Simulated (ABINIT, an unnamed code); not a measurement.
Ba2H3I (P-3m1), treated twice.

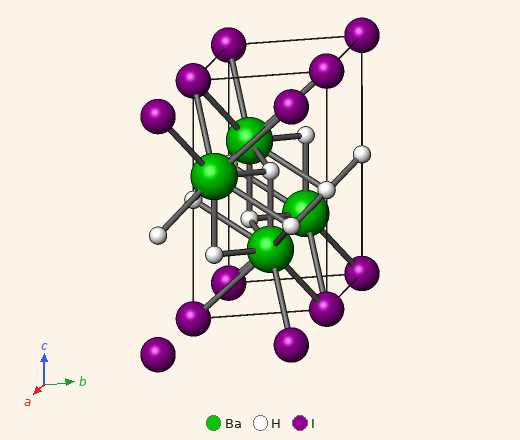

The structure (barium green, hydrogen white, iodine purple). Bonds to atoms that aren't drawn are left out. 2×1×1 cells are drawn. Some periodic images of atoms are drawn too.

```cif
data_structure
_symmetry_space_group_name_H-M 'P 1'
_symmetry_Int_Tables_number 1
_cell_length_a 4.5364
_cell_length_b 4.5364
_cell_length_c 8.1196
_cell_angle_alpha 90.000
_cell_angle_beta 90.000
_cell_angle_gamma 120.000
_cell_volume 144.71
loop_
_atom_site_label
_atom_site_type_symbol
_atom_site_fract_x
_atom_site_fract_y
_atom_site_fract_z
_atom_site_occupancy
Ba1 Ba 0.66667 0.33333 0.68472 1
Ba2 Ba 0.33333 0.66667 0.31528 1
H3 H 0.66667 0.33333 0.35610 1
H4 H 0.33333 0.66667 0.64390 1
H5 H 0.00000 0.00000 0.50000 1
I6 I 0.00000 0.00000 0.00000 1
```

The cell and positions are those that the Materials Project relaxed with its own functionals (PBE, PBE+U or r2SCAN), kept fixed. Spin-orbit coupling is left out unless a run names it.

The first (ABINIT, G0W0 on LDA, norm-conserving files, 3×3×1 mesh, 110 bands, screening to 114.3 eV, Godby-Needs plasmon pole) moved the gap on the mesh from 2.31 eV to 3.91 eV.

**Question.** What gap does the second give (ABINIT, one-shot COHSEX on LDA, norm-conserving files, 3×3×1 mesh, 110 bands, screening to 114.3 eV, static)?

4.72 eV, that is +0.80 eV from the first. The static limit lacks the factor Z and usually overshoots.

In the one-shot COHSEX run levels were corrected at 2 k points alone, so a gap called «on the mesh» is the least over those, and an edge elsewhere would be missed.

A denser mesh or path gives a starting gap of 1.96 eV: the GW mesh misses a band edge, so its gaps are not the fundamental one.

Measured cost of this study's runs, whether or not they are used above (ABINIT, LDA, Ba2H3I, 6 atoms, cutoff 31 Ha), all on 1 thread of Arm Neoverse V2, shared host:

| run | k-mesh | bands | screening cutoff | frequencies | wall time |
| --- | --- | --- | --- | --- | --- |
| SCF | 6×6×4 | – | – | – | 2.2 min |
| states at fixed density | 3×3×1 | 274 | – | – | 4 min |
| screening | 3×3×1 | 110 | 4.2 Ha | plasmon pole | 29 s |
| G0W0 self-energy | 3×3×1 | 110 | 4.2 Ha | plasmon pole | 22 s |
| one-shot COHSEX self-energy | 3×3×1 | 110 | 4.2 Ha | – | 3.4 s |

Each time is that of one step. Some steps read the files of earlier runs, which need not all be listed here.

[Paths, hosts, dates, memory and timing lines, banners, echoed tables and standing remarks are left out of the program output.]

[Logs are printed without paths, hosts, clocks, repeated set-up lines and the standing remarks that a program may print on its own settings, such as how far it seeks lower states.]

[Runs of the session that timed out or met a known fault of the program may be left out.]

[Hosts, paths, dates, database ids (printed as entryN), source tags and the programs' standing remarks are cut or masked in the printed files.]

[G0W0 gaps are taken among the corrected bands and points alone; a level outside them can change the order at an edge.]

[Where the unnamed code stands beside ABINIT at settings called matched, ABINIT's density can come from a denser mesh and the files from another edition; pairs whose starting gaps differed by over 0.03 eV were left out, so agreement reads better than it is.]
